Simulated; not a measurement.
# BSiH₃ (singlet): PBE, r2SCAN, PBE0, B3LYP, r2SCANh over a scan of the distance Si1–B2, cc-pVTZ

How well do these functionals follow the top wave-function level for BSiH₃ (singlet) over a scan of the distance Si1–B2?

Method: cc-pVTZ, all electrons in the functionals; program: unnamed code, Gaussian basis.

Plan: PBE, r2SCAN, PBE0, B3LYP, r2SCANh, at 1.908 Å; 2.129 Å; 2.366 Å; 2.883 Å; 3.870 Å; 5.675 Å.

### 1 The system

The geometry derives from a PBE0/def2-TZVP stationary point (not a proven minimum). One bond is set to the value named and the two fragments are kept rigid.

5 atoms, charge 0, spin multiplicity 1.

Atoms are counted from 1 here; the program's logs count them from 0.

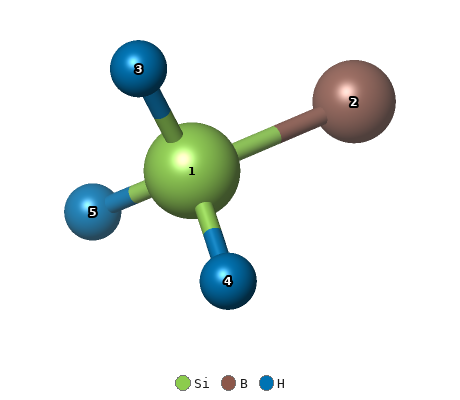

The geometry (silicon green, boron brown, hydrogen blue); atoms are numbered from 1 in the order of the file.

No dispersion term is added. B3LYP takes the VWN-RPA correlation.

The geometry shown and the zero of energy belong to the point 2.129 Å. The yardstick, RCCSDT(Q), and other wave-function levels (R restricted, U unrestricted, valence and pair active spaces) come from earlier runs.

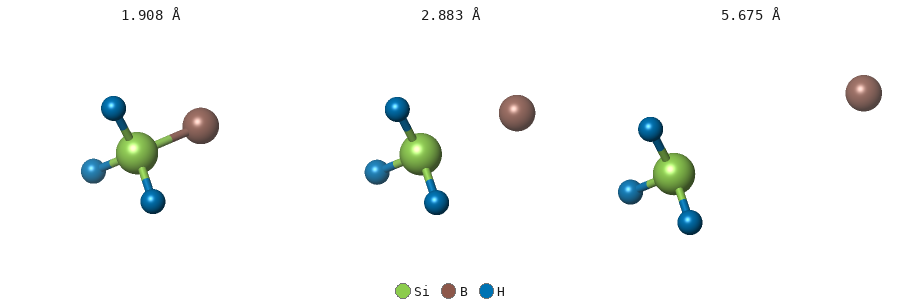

Three points of the scan; sticks are drawn by distance.

### 2 PBE, 1.908 Å

File in.yaml:

```yaml
crystal:
  periodic: [false, false, false]
  atoms:
    - {symbol: Si, position_ang: [-0.455304, -0.003936, 0.000384]}
    - {symbol: B, position_ang: [1.452624, 0.012557, -0.001226]}
    - {symbol: H, position_ang: [-0.976754, 1.393407, 0.002878]}
    - {symbol: H, position_ang: [-0.957540, -0.710990, 1.213774]}
    - {symbol: H, position_ang: [-0.959620, -0.707433, -1.214210]}
basis:
  gaussian: {orbitals: cc-pVTZ}
magnetization: {spin_polarized: true, initial_magnetization: 0}
hamiltonian: {xc: {name: PBE}}
output: {orbitals: {seedname: orbitals}}
```

Run with:

```bash
$ dft run in.yaml --threads 1 --pin off --events-out ev --progress --plain --max-ram 2560MiB --backend cpu
```

What it wrote, shortened:

```text
Functional definition: PBE
  name "PBE"
  cite "Perdew, Burke & Ernzerhof, Phys. Rev. Lett. 77, 3865 (1996) doi:10.1103/PhysRevLett.77.3865"
  parent pbe
[...]
667 factors; their error is unknown
[...]
mean field -8592.74166292 eV, -315.7774317428 hartree, gradient 9.3e-6 eV, S^2 0.553330; 13 other end points of the search recorded, 0 dependent functions left out
reference -8592.74169875 eV, -315.7774330597 hartree; 11, 11 occupied and 95, 95 virtual orbitals, 667 factors
Total energy: -8592.74169875 eV, -315.7774330597 hartree
```

It took 30 s on 1 thread of AMD EPYC 7R13, shared host.

From the report: ⟨S²⟩ of the determinant 0.553 (pure singlet: 0.00). The determinant of PBE (⟨S²⟩ 0.55) is far from a pure spin state, so its energy mixes those of several spin states; that is harmless only where they are near-degenerate.

### 3 PBE, 2.129 Å

File in.yaml:

```yaml
crystal:
  periodic: [false, false, false]
  atoms:
    - {symbol: Si, position_ang: [-0.512185, -0.004428, 0.000432]}
    - {symbol: B, position_ang: [1.616305, 0.013972, -0.001364]}
    - {symbol: H, position_ang: [-1.033635, 1.392915, 0.002926]}
    - {symbol: H, position_ang: [-1.014422, -0.711482, 1.213822]}
    - {symbol: H, position_ang: [-1.016501, -0.707925, -1.214162]}
basis:
  gaussian: {orbitals: cc-pVTZ}
magnetization: {spin_polarized: true, initial_magnetization: 0}
hamiltonian: {xc: {name: PBE}}
output: {orbitals: {seedname: orbitals}}
```

The command is unchanged.

What it wrote, shortened:

```text
Functional definition: PBE
  name "PBE"
  cite "Perdew, Burke & Ernzerhof, Phys. Rev. Lett. 77, 3865 (1996) doi:10.1103/PhysRevLett.77.3865"
  parent pbe
[...]
667 factors; their error is unknown
[...]
mean field -8592.95827164 eV, -315.7853919664 hartree, gradient 5.9e-8 eV, S^2 0.367457; 11 other end points of the search recorded, 0 dependent functions left out
reference -8592.95830777 eV, -315.7853932941 hartree; 11, 11 occupied and 95, 95 virtual orbitals, 667 factors
Total energy: -8592.95830777 eV, -315.7853932941 hartree
```

Wall time 35 s (1 thread of AMD EPYC 7R13, shared host).

From the report: ⟨S²⟩ of the determinant 0.367 (pure singlet: 0.00).

### 4 PBE, 2.366 Å

File in.yaml:

```yaml
crystal:
  periodic: [false, false, false]
  atoms:
    - {symbol: Si, position_ang: [-0.573415, -0.004957, 0.000484]}
    - {symbol: B, position_ang: [1.792496, 0.015495, -0.001512]}
    - {symbol: H, position_ang: [-1.094865, 1.392386, 0.002978]}
    - {symbol: H, position_ang: [-1.075651, -0.712011, 1.213874]}
    - {symbol: H, position_ang: [-1.077731, -0.708454, -1.214111]}
basis:
  gaussian: {orbitals: cc-pVTZ}
magnetization: {spin_polarized: true, initial_magnetization: 0}
hamiltonian: {xc: {name: PBE}}
output: {orbitals: {seedname: orbitals}}
```

Same command.

What it wrote, shortened:

```text
Functional definition: PBE
  name "PBE"
  cite "Perdew, Burke & Ernzerhof, Phys. Rev. Lett. 77, 3865 (1996) doi:10.1103/PhysRevLett.77.3865"
  parent pbe
[...]
667 factors; their error is unknown
[...]
mean field -8592.76587436 eV, -315.7783214968 hartree, gradient 9.1e-6 eV, S^2 0.201566; 12 other end points of the search recorded, 0 dependent functions left out
reference -8592.76591069 eV, -315.7783228318 hartree; 11, 11 occupied and 95, 95 virtual orbitals, 667 factors
Total energy: -8592.76591069 eV, -315.7783228318 hartree
```

It took 14 s on 1 thread of AMD EPYC 7R13, shared host.

From the report: ⟨S²⟩ of the determinant 0.202 (pure singlet: 0.00).

From 2.129 Å: +18.6 kJ/mol.

### 5 PBE, 2.883 Å

File in.yaml:

```yaml
crystal:
  periodic: [false, false, false]
  atoms:
    - {symbol: Si, position_ang: [-0.706741, -0.006109, 0.000596]}
    - {symbol: B, position_ang: [2.176150, 0.018812, -0.001836]}
    - {symbol: H, position_ang: [-1.228191, 1.391233, 0.003090]}
    - {symbol: H, position_ang: [-1.208978, -0.713164, 1.213986]}
    - {symbol: H, position_ang: [-1.211057, -0.709607, -1.213998]}
basis:
  gaussian: {orbitals: cc-pVTZ}
magnetization: {spin_polarized: true, initial_magnetization: 0}
hamiltonian: {xc: {name: PBE}}
output: {orbitals: {seedname: orbitals}}
```

Same command.

What it wrote, shortened:

```text
Functional definition: PBE
  name "PBE"
  cite "Perdew, Burke & Ernzerhof, Phys. Rev. Lett. 77, 3865 (1996) doi:10.1103/PhysRevLett.77.3865"
  parent pbe
[...]
667 factors; their error is unknown
[...]
mean field -8591.92782923 eV, -315.7475239062 hartree, gradient 6.5e-6 eV, S^2 0.076845; 12 other end points of the search recorded, 0 dependent functions left out
reference -8591.92786672 eV, -315.7475252841 hartree; 11, 11 occupied and 95, 95 virtual orbitals, 667 factors
Total energy: -8591.92786672 eV, -315.7475252841 hartree
```

Wall time 20 s (1 thread of AMD EPYC 7R13, shared host); peak memory 0.28 GiB.

From the report: ⟨S²⟩ of the determinant 0.077 (pure singlet: 0.00).

From 2.129 Å: +99.4 kJ/mol.

### 6 PBE, 3.870 Å

File in.yaml:

```yaml
crystal:
  periodic: [false, false, false]
  atoms:
    - {symbol: Si, position_ang: [-0.961273, -0.008310, 0.000811]}
    - {symbol: B, position_ang: [2.908581, 0.025143, -0.002454]}
    - {symbol: H, position_ang: [-1.482723, 1.389033, 0.003305]}
    - {symbol: H, position_ang: [-1.463509, -0.715364, 1.214201]}
    - {symbol: H, position_ang: [-1.465589, -0.711807, -1.213783]}
basis:
  gaussian: {orbitals: cc-pVTZ}
magnetization: {spin_polarized: true, initial_magnetization: 0}
hamiltonian: {xc: {name: PBE}}
output: {orbitals: {seedname: orbitals}}
```

Launched as before.

What it wrote, shortened:

```text
Functional definition: PBE
  name "PBE"
  cite "Perdew, Burke & Ernzerhof, Phys. Rev. Lett. 77, 3865 (1996) doi:10.1103/PhysRevLett.77.3865"
  parent pbe
[...]
667 factors; their error is unknown
[...]
mean field -8590.64363822 eV, -315.7003307573 hartree, gradient 5.3e-6 eV, S^2 0.555662; 15 other end points of the search recorded, 0 dependent functions left out
reference -8590.64368063 eV, -315.7003323158 hartree; 11, 11 occupied and 95, 95 virtual orbitals, 667 factors
Total energy: -8590.64368063 eV, -315.7003323158 hartree
```

It took 43 s on 1 thread of AMD EPYC 7R13, shared host; peak memory 0.26 GiB.

From the report: ⟨S²⟩ of the determinant 0.556 (pure singlet: 0.00). The determinant of PBE (⟨S²⟩ 0.56) is far from a pure spin state, so its energy mixes those of several spin states; that is harmless only where they are near-degenerate.

From 2.129 Å: +223.3 kJ/mol.

### 7 PBE, 5.675 Å

File in.yaml:

```yaml
crystal:
  periodic: [false, false, false]
  atoms:
    - {symbol: Si, position_ang: [-1.426754, -0.012334, 0.001204]}
    - {symbol: B, position_ang: [4.248032, 0.036722, -0.003584]}
    - {symbol: H, position_ang: [-1.948204, 1.385009, 0.003698]}
    - {symbol: H, position_ang: [-1.928991, -0.719388, 1.214594]}
    - {symbol: H, position_ang: [-1.931070, -0.715831, -1.213391]}
basis:
  gaussian: {orbitals: cc-pVTZ}
magnetization: {spin_polarized: true, initial_magnetization: 0}
hamiltonian: {xc: {name: PBE}}
output: {orbitals: {seedname: orbitals}}
```

Launched as before.

What it wrote, shortened:

```text
Functional definition: PBE
  name "PBE"
  cite "Perdew, Burke & Ernzerhof, Phys. Rev. Lett. 77, 3865 (1996) doi:10.1103/PhysRevLett.77.3865"
  parent pbe
[...]
667 factors; their error is unknown
[...]
mean field -8590.32887032 eV, -315.6887632502 hartree, gradient 7.3e-6 eV, S^2 0.982727; 15 other end points of the search recorded, 0 dependent functions left out
reference -8590.32891696 eV, -315.6887649642 hartree; 11, 11 occupied and 95, 95 virtual orbitals, 667 factors
Total energy: -8590.32891696 eV, -315.6887649642 hartree
```

It took 17 s on 1 thread of AMD EPYC 7R13, shared host; peak memory 0.28 GiB.

From the report: ⟨S²⟩ of the determinant 0.983 (pure singlet: 0.00). The determinant of PBE (⟨S²⟩ 0.98) is far from a pure spin state, so its energy mixes those of several spin states; that is harmless only where they are near-degenerate.

From 2.129 Å: +253.7 kJ/mol.

### 8 r2SCAN, 1.908 Å

File in.yaml:

```yaml
crystal:
  periodic: [false, false, false]
  atoms:
    - {symbol: Si, position_ang: [-0.455304, -0.003936, 0.000384]}
    - {symbol: B, position_ang: [1.452624, 0.012557, -0.001226]}
    - {symbol: H, position_ang: [-0.976754, 1.393407, 0.002878]}
    - {symbol: H, position_ang: [-0.957540, -0.710990, 1.213774]}
    - {symbol: H, position_ang: [-0.959620, -0.707433, -1.214210]}
basis:
  gaussian: {orbitals: cc-pVTZ}
magnetization: {spin_polarized: true, initial_magnetization: 0}
hamiltonian: {xc: {name: r2SCAN}}
output: {forces: true}
```

The command is unchanged.

What it wrote:

```text
Functional definition: r2SCAN
  name "r2SCAN"
  cite "Furness, Kaplan, Ning, Perdew & Sun, J. Phys. Chem. Lett. 11, 8208 (2020) doi:10.1021/acs.jpclett.0c02405"
  cite "Furness, Kaplan, Ning, Perdew & Sun, J. Phys. Chem. Lett. 11, 9248 (2020) doi:10.1021/acs.jpclett.0c03077"
  parent r2scan
  parameter k0 = 0.174
  parameter k1 = 0.065
  parameter a1 = 4.9479
  exchange = r2scan_x(k0 = k0, k1 = k1, a1 = a1)
  correlation = r2scan_c
667 factors; their error is unknown
mean field evaluation 1: about -8596.1463 eV, gradient 8.3e0 eV
mean field evaluation 2: about -8596.5750 eV, gradient 4.5e0 eV
mean field evaluation 4: about -8596.6968 eV, gradient 1.0e-1 eV
mean field evaluation 8: about -8596.6682 eV, gradient 1.4e-2 eV
mean field evaluation 16: about -8596.7853 eV, gradient 9.8e-1 eV
mean field evaluation 32: about -8596.9995 eV, gradient 1.9e-5 eV
mean field evaluation 64: about -8597.0017 eV, gradient 1.0e-2 eV
mean field evaluation 96: about -8596.3716 eV, gradient 1.2e-1 eV
mean field evaluation 128: about -8596.9995 eV, gradient 6.3e-5 eV
mean field evaluation 160: about -8596.9995 eV, gradient 2.6e-2 eV
mean field -8596.99954291 eV, -315.9339059465 hartree, gradient 7.6e-10 eV, S^2 0.688043; 12 other end points of the search recorded, 0 dependent functions left out
the calculation of the forces begins
reference -8596.99955570 eV, -315.9339064163 hartree; 11, 11 occupied and 95, 95 virtual orbitals, 667 factors
WARN: the results are in doubt because the forces break the atoms' symmetry
Total energy: -8596.99955570 eV, -315.9339064163 hartree
Atom 0 at    -0.455304    -0.003936     0.000384 Å, force    -2.219360    -0.147605    -0.019846 eV/Å
Atom 1 at     1.452624     0.012557    -0.001226 Å, force     2.351509     0.119533     0.014242 eV/Å
Atom 2 at    -0.976754     1.393407     0.002878 Å, force     0.038557     0.050256    -0.000091 eV/Å
Atom 3 at    -0.957540    -0.710990     1.213774 Å, force    -0.073831    -0.012704     0.019517 eV/Å
Atom 4 at    -0.959620    -0.707433    -1.214210 Å, force    -0.096875    -0.009479    -0.013821 eV/Å
Dipole moment:    -0.289386     0.007181     0.001764 e Å
In doubt: the forces break the atoms' symmetry
```

Wall time 70 s (1 thread of AMD EPYC 7R13, shared host); peak memory 0.27 GiB.

From the report: ⟨S²⟩ of the determinant 0.688 (pure singlet: 0.00). The determinant of r2SCAN (⟨S²⟩ 0.69) is far from a pure spin state, so its energy mixes those of several spin states; that is harmless only where they are near-degenerate. Mind the lines of doubt at the end of the log.

### 9 r2SCAN, 2.129 Å

File in.yaml:

```yaml
crystal:
  periodic: [false, false, false]
  atoms:
    - {symbol: Si, position_ang: [-0.512185, -0.004428, 0.000432]}
    - {symbol: B, position_ang: [1.616305, 0.013972, -0.001364]}
    - {symbol: H, position_ang: [-1.033635, 1.392915, 0.002926]}
    - {symbol: H, position_ang: [-1.014422, -0.711482, 1.213822]}
    - {symbol: H, position_ang: [-1.016501, -0.707925, -1.214162]}
basis:
  gaussian: {orbitals: cc-pVTZ}
magnetization: {spin_polarized: true, initial_magnetization: 0}
hamiltonian: {xc: {name: r2SCAN}}
```

The command is unchanged.

What it wrote, shortened:

```text
Functional definition: r2SCAN
  name "r2SCAN"
  cite "Furness, Kaplan, Ning, Perdew & Sun, J. Phys. Chem. Lett. 11, 8208 (2020) doi:10.1021/acs.jpclett.0c02405"
  cite "Furness, Kaplan, Ning, Perdew & Sun, J. Phys. Chem. Lett. 11, 9248 (2020) doi:10.1021/acs.jpclett.0c03077"
  parent r2scan
[...]
667 factors; their error is unknown
[...]
mean field -8597.16787725 eV, -315.9400921192 hartree, gradient 2.7e-6 eV, S^2 0.563645; 9 other end points of the search recorded, 0 dependent functions left out
reference -8597.16789021 eV, -315.9400925957 hartree; 11, 11 occupied and 95, 95 virtual orbitals, 667 factors
Total energy: -8597.16789021 eV, -315.9400925957 hartree
```

Run time: 43 s. Hardware: 1 thread of AMD EPYC 7R13, shared host.

From the report: ⟨S²⟩ of the determinant 0.564 (pure singlet: 0.00). The determinant of r2SCAN (⟨S²⟩ 0.56) is far from a pure spin state, so its energy mixes those of several spin states; that is harmless only where they are near-degenerate.

### 10 r2SCAN, 2.366 Å

File in.yaml:

```yaml
crystal:
  periodic: [false, false, false]
  atoms:
    - {symbol: Si, position_ang: [-0.573415, -0.004957, 0.000484]}
    - {symbol: B, position_ang: [1.792496, 0.015495, -0.001512]}
    - {symbol: H, position_ang: [-1.094865, 1.392386, 0.002978]}
    - {symbol: H, position_ang: [-1.075651, -0.712011, 1.213874]}
    - {symbol: H, position_ang: [-1.077731, -0.708454, -1.214111]}
basis:
  gaussian: {orbitals: cc-pVTZ}
magnetization: {spin_polarized: true, initial_magnetization: 0}
hamiltonian: {xc: {name: r2SCAN}}
```

Launched as before.

What it wrote, shortened:

```text
Functional definition: r2SCAN
  name "r2SCAN"
  cite "Furness, Kaplan, Ning, Perdew & Sun, J. Phys. Chem. Lett. 11, 8208 (2020) doi:10.1021/acs.jpclett.0c02405"
  cite "Furness, Kaplan, Ning, Perdew & Sun, J. Phys. Chem. Lett. 11, 9248 (2020) doi:10.1021/acs.jpclett.0c03077"
  parent r2scan
[...]
667 factors; their error is unknown
[...]
mean field -8596.91167987 eV, -315.9306770391 hartree, gradient 7.8e-6 eV, S^2 0.445527; 12 other end points of the search recorded, 0 dependent functions left out
reference -8596.91169301 eV, -315.9306775220 hartree; 11, 11 occupied and 95, 95 virtual orbitals, 667 factors
Total energy: -8596.91169301 eV, -315.9306775220 hartree
```

Wall time 74 s (1 thread of AMD EPYC 7R13, shared host).

From the report: ⟨S²⟩ of the determinant 0.446 (pure singlet: 0.00).

From 2.129 Å: +24.7 kJ/mol.

### 11 r2SCAN, 2.883 Å

File in.yaml:

```yaml
crystal:
  periodic: [false, false, false]
  atoms:
    - {symbol: Si, position_ang: [-0.706741, -0.006109, 0.000596]}
    - {symbol: B, position_ang: [2.176150, 0.018812, -0.001836]}
    - {symbol: H, position_ang: [-1.228191, 1.391233, 0.003090]}
    - {symbol: H, position_ang: [-1.208978, -0.713164, 1.213986]}
    - {symbol: H, position_ang: [-1.211057, -0.709607, -1.213998]}
basis:
  gaussian: {orbitals: cc-pVTZ}
magnetization: {spin_polarized: true, initial_magnetization: 0}
hamiltonian: {xc: {name: r2SCAN}}
```

Same command.

What it wrote, shortened:

```text
Functional definition: r2SCAN
  name "r2SCAN"
  cite "Furness, Kaplan, Ning, Perdew & Sun, J. Phys. Chem. Lett. 11, 8208 (2020) doi:10.1021/acs.jpclett.0c02405"
  cite "Furness, Kaplan, Ning, Perdew & Sun, J. Phys. Chem. Lett. 11, 9248 (2020) doi:10.1021/acs.jpclett.0c03077"
  parent r2scan
[...]
667 factors; their error is unknown
[...]
mean field -8595.97032286 eV, -315.8960828071 hartree, gradient 2.2e-6 eV, S^2 0.293735; 13 other end points of the search recorded, 0 dependent functions left out
reference -8595.97033656 eV, -315.8960833106 hartree; 11, 11 occupied and 95, 95 virtual orbitals, 667 factors
Total energy: -8595.97033656 eV, -315.8960833106 hartree
```

Wall time 44 s (1 thread of AMD EPYC 7R13, shared host); peak memory 0.28 GiB.

From the report: ⟨S²⟩ of the determinant 0.294 (pure singlet: 0.00).

From 2.129 Å: +115.5 kJ/mol.

### 12 r2SCAN, 3.870 Å

File in.yaml:

```yaml
crystal:
  periodic: [false, false, false]
  atoms:
    - {symbol: Si, position_ang: [-0.961273, -0.008310, 0.000811]}
    - {symbol: B, position_ang: [2.908581, 0.025143, -0.002454]}
    - {symbol: H, position_ang: [-1.482723, 1.389033, 0.003305]}
    - {symbol: H, position_ang: [-1.463509, -0.715364, 1.214201]}
    - {symbol: H, position_ang: [-1.465589, -0.711807, -1.213783]}
basis:
  gaussian: {orbitals: cc-pVTZ}
magnetization: {spin_polarized: true, initial_magnetization: 0}
hamiltonian: {xc: {name: r2SCAN}}
```

Same command.

What it wrote, shortened:

```text
Functional definition: r2SCAN
  name "r2SCAN"
  cite "Furness, Kaplan, Ning, Perdew & Sun, J. Phys. Chem. Lett. 11, 8208 (2020) doi:10.1021/acs.jpclett.0c02405"
  cite "Furness, Kaplan, Ning, Perdew & Sun, J. Phys. Chem. Lett. 11, 9248 (2020) doi:10.1021/acs.jpclett.0c03077"
  parent r2scan
[...]
667 factors; their error is unknown
[...]
mean field -8594.83482270 eV, -315.8543539458 hartree, gradient 6.8e-6 eV, S^2 0.778104; 15 other end points of the search recorded, 0 dependent functions left out
reference -8594.83483770 eV, -315.8543544970 hartree; 11, 11 occupied and 95, 95 virtual orbitals, 667 factors
Total energy: -8594.83483770 eV, -315.8543544970 hartree
```

Run time: 22 s. Hardware: 1 thread of AMD EPYC 7R13, shared host; peak memory 0.26 GiB.

From the report: ⟨S²⟩ of the determinant 0.778 (pure singlet: 0.00). The determinant of r2SCAN (⟨S²⟩ 0.78) is far from a pure spin state, so its energy mixes those of several spin states; that is harmless only where they are near-degenerate.

From 2.129 Å: +225.1 kJ/mol.

### 13 r2SCAN, 5.675 Å

File in.yaml:

```yaml
crystal:
  periodic: [false, false, false]
  atoms:
    - {symbol: Si, position_ang: [-1.426754, -0.012334, 0.001204]}
    - {symbol: B, position_ang: [4.248032, 0.036722, -0.003584]}
    - {symbol: H, position_ang: [-1.948204, 1.385009, 0.003698]}
    - {symbol: H, position_ang: [-1.928991, -0.719388, 1.214594]}
    - {symbol: H, position_ang: [-1.931070, -0.715831, -1.213391]}
basis:
  gaussian: {orbitals: cc-pVTZ}
magnetization: {spin_polarized: true, initial_magnetization: 0}
hamiltonian: {xc: {name: r2SCAN}}
output: {forces: true}
```

The command is unchanged.

What it wrote:

```text
Functional definition: r2SCAN
  name "r2SCAN"
  cite "Furness, Kaplan, Ning, Perdew & Sun, J. Phys. Chem. Lett. 11, 8208 (2020) doi:10.1021/acs.jpclett.0c02405"
  cite "Furness, Kaplan, Ning, Perdew & Sun, J. Phys. Chem. Lett. 11, 9248 (2020) doi:10.1021/acs.jpclett.0c03077"
  parent r2scan
  parameter k0 = 0.174
  parameter k1 = 0.065
  parameter a1 = 4.9479
  exchange = r2scan_x(k0 = k0, k1 = k1, a1 = a1)
  correlation = r2scan_c
667 factors; their error is unknown
mean field evaluation 1: about -8586.7755 eV, gradient 1.6e1 eV
mean field evaluation 2: about -8345.8198 eV, gradient 1.1e2 eV
mean field evaluation 4: about -8365.8278 eV, gradient 9.4e1 eV
mean field evaluation 8: about -8593.4628 eV, gradient 2.8e-1 eV
mean field evaluation 16: about -8593.6492 eV, gradient 1.4e0 eV
mean field evaluation 32: about -8594.6276 eV, gradient 3.5e-7 eV
mean field evaluation 64: about -8594.6313 eV, gradient 5.2e-3 eV
mean field evaluation 96: about -8594.6276 eV, gradient 3.3e-4 eV
mean field evaluation 128: about -8594.6237 eV, gradient 9.6e-2 eV
mean field evaluation 160: about -8594.6207 eV, gradient 1.2e-3 eV
mean field -8594.62758202 eV, -315.8467379916 hartree, gradient 2.7e-9 eV, S^2 1.006280; 14 other end points of the search recorded, 0 dependent functions left out
the calculation of the forces begins
reference -8594.62759922 eV, -315.8467386235 hartree; 11, 11 occupied and 95, 95 virtual orbitals, 667 factors
Total energy: -8594.62759922 eV, -315.8467386235 hartree
Atom 0 at    -1.426754    -0.012334     0.001204 Å, force    -0.362620    -0.003079     0.000306 eV/Å
Atom 1 at     4.248032     0.036722    -0.003584 Å, force    -0.015616    -0.000183     0.000013 eV/Å
Atom 2 at    -1.948204     1.385009     0.003698 Å, force     0.125910     0.005968    -0.000099 eV/Å
Atom 3 at    -1.928991    -0.719388     1.214594 Å, force     0.126167    -0.001359     0.004131 eV/Å
Atom 4 at    -1.931070    -0.715831    -1.213391 Å, force     0.126159    -0.001347    -0.004351 eV/Å
Dipole moment:     0.055739     0.000489    -0.000047 e Å
```

Wall time 44 s (1 thread of AMD EPYC 7R13, shared host); peak memory 0.28 GiB.

From the report: ⟨S²⟩ of the determinant 1.006 (pure singlet: 0.00). The determinant of r2SCAN (⟨S²⟩ 1.01) is far from a pure spin state, so its energy mixes those of several spin states; that is harmless only where they are near-degenerate.

From 2.129 Å: +245.1 kJ/mol.

(Continued in part 2 of 3.)
